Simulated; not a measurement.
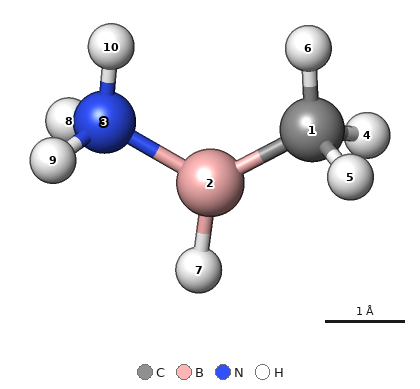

Fig. 1: The structure (ball-and-stick view, seen at a tilt; atoms are numbered from 1 in the order of the input).

## Run report: CH₇BN (charge +1), single-point calculation

The run: single-point calculation of CH₇BN, charge +1, SMILES CB[NH3+]. Method and program: RKS r2SCAN-D4/def2-TZVPP.

The geometry is a minimum found at another level. The geometry comes from this level: PBE0-D4/def2-TZVP.

Log:
```
Functional definition: r2SCAN
  name "r2SCAN"
  cite "Furness, Kaplan, Ning, Perdew & Sun, J. Phys. Chem. Lett. 11, 8208 (2020) doi:10.1021/acs.jpclett.0c02405"
  cite "Furness, Kaplan, Ning, Perdew & Sun, J. Phys. Chem. Lett. 11, 9248 (2020) doi:10.1021/acs.jpclett.0c03077"
  parent r2scan
  parameter k0 = 0.174
  parameter k1 = 0.065
  parameter a1 = 4.9479
  exchange = r2scan_x(k0 = k0, k1 = k1, a1 = a1)
  correlation = r2scan_c
917 factors; their error is unknown
mean field evaluation 1: about -3291.9867 eV, gradient 9.7e1 eV
mean field evaluation 2: about -3281.8894 eV, gradient 1.1e2 eV
mean field evaluation 4: about -3310.3301 eV, gradient 5.7e0 eV
mean field evaluation 8: about -3310.4097 eV, gradient 3.2e-2 eV
mean field evaluation 16: about -3310.3885 eV, gradient 2.8e-5 eV
mean field -3310.38854318 eV, -121.6545351001 hartree, gradient 2.8e-5 eV, S^2 0.000000; 0 other end points of the search recorded, 0 dependent functions left out
reference -3310.38855421 eV, -121.6545355052 hartree; 12, 12 occupied and 179, 179 virtual orbitals, 917 factors
Total energy: -3310.41221688 eV, -121.6554050924 hartree
```

The run was set up as follows.

Input file:
```yaml
crystal:
  periodic: [false, false, false]
  atoms:
    - {symbol: C, position_ang: [-0.953098, 0.733110, -0.607515]}
    - {symbol: B, position_ang: [0.158664, -0.292721, -0.479613]}
    - {symbol: N, position_ang: [0.846037, -0.545464, 0.898179]}
    - {symbol: H, position_ang: [-1.836824, 0.236521, -1.034488]}
    - {symbol: H, position_ang: [-0.673857, 1.453012, -1.390895]}
    - {symbol: H, position_ang: [-1.247810, 1.278096, 0.289688]}
    - {symbol: H, position_ang: [0.613748, -0.979186, -1.334571]}
    - {symbol: H, position_ang: [0.754043, -1.530105, 1.168969]}
    - {symbol: H, position_ang: [1.855912, -0.382070, 0.828984]}
    - {symbol: H, position_ang: [0.483185, 0.028815, 1.661252]}
basis:
  gaussian: {orbitals: def2-TZVPP}
total_charge: 1
hamiltonian: {xc: r2scan, dispersion: d4}
```

Launched with:
```bash
dft run in.yaml --threads 2 --pin off --events-out ev --progress --plain --max-ram 4352MiB
```

Results in brief:

```csv
quantity,value
outcome,converged
total energy,−3310.4122 eV
mean-field energy,−3310.3886 eV
dispersion energy,−0.0237 eV
SCF solution under orbital rotations,stable
hardware,"2 threads of Arm Neoverse V1, 23 GiB of memory available, shared host"
wall time,3.2 s (CPU time 6 s)
peak memory,0.19 GiB
```
